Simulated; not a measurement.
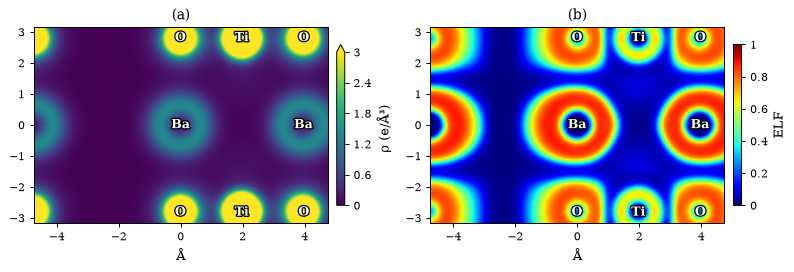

Figure 1: Ba2TiO4. (a) valence pseudo-density; (b) electron localisation function on the (11̄0) plane of the conventional cell.

Space group P4/mmm; a structure from a database of computed crystals, not necessarily the ambient phase; not relaxed (largest force 0.6 eV/Å); computed pressure about −5 GPa in this cell.

Level of theory: Kohn-Sham DFT of a periodic cell, PBEsol, built-in PAW.

The density is the valence pseudo-density of a PAW calculation; it isn't the true density close to the nuclei.

> Interpret the plot.

- Atoms in the plane: Ba, Ti and O.
- Ti–O (1.99 Å): ρ at the midpoint is about 0.68 e/Å³; the ELF peaks at about 0.80 in the valence shell of O, 0.6 Å from its nucleus, and is about 0.20 at the midpoint; no shared electron pair shows on this line.
- Ba–O (2.82 Å): the density is about 0.21 e/Å³ at the midpoint; the ELF is about 0.15 at the midpoint (an ionic contact with no shared pair).
- Between the atoms the lowest density in this plane is 0.003 e/Å³.
- The features right at Ba and Ti lie inside the PAW spheres, where the map follows smoothed inner orbitals and isn't to be read closely.

The run behind this (7 atoms in its input) took 11 s (wall time) on 4 threads of Arm Neoverse V2, with a peak memory of 0.5 GiB. Launch command: `dft run input.yaml --threads 4 --pin off --max-ram 11264MiB --backend cpu --events-out ev --progress --plain --runs-dir out`. The host was shared with other jobs. The program was a development build.
